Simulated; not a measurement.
# The crystal structure of SnPHO₄

SnPHO₄, monoclinic, space group P2₁/c (No. 14), a = 4.632 Å, b = 13.795 Å, c = 5.788 Å and β = 99.3°. The picture shows the structure after relaxing cell and atoms with PBEsol.

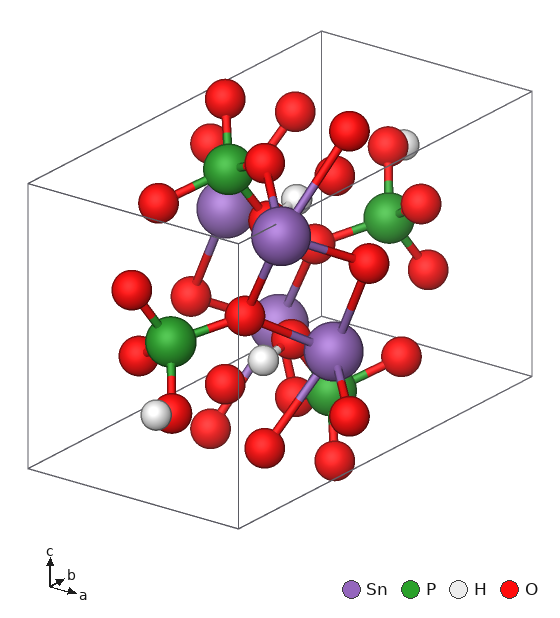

Thin lines mark the conventional cell. Atoms beyond the cell are drawn where they complete the neighbours of those inside.

## Read from the plot

1. How many O atoms surround each Sn, and how far away?
2. How many O atoms surround each P, and how are they arranged?
3. How many O atoms surround each H, and how far away?

## Answers

1. Four O, 2.19–2.49 Å away.
2. Four O, at the corners of a tetrahedron, 1.53–1.57 Å away.
3. One O, 1.06 Å away.

Whether SnPHO₄ takes this structure at room conditions isn't tested here.

Run time: 7.9 min on 4 threads of Intel Xeon Platinum 8259CL at 2.50GHz (Skylake/Cascade Lake), shared host (cell relaxation, PBEsol, SnPHO4, 28 atoms, k-mesh 6×2×5, cutoff 420 eV).
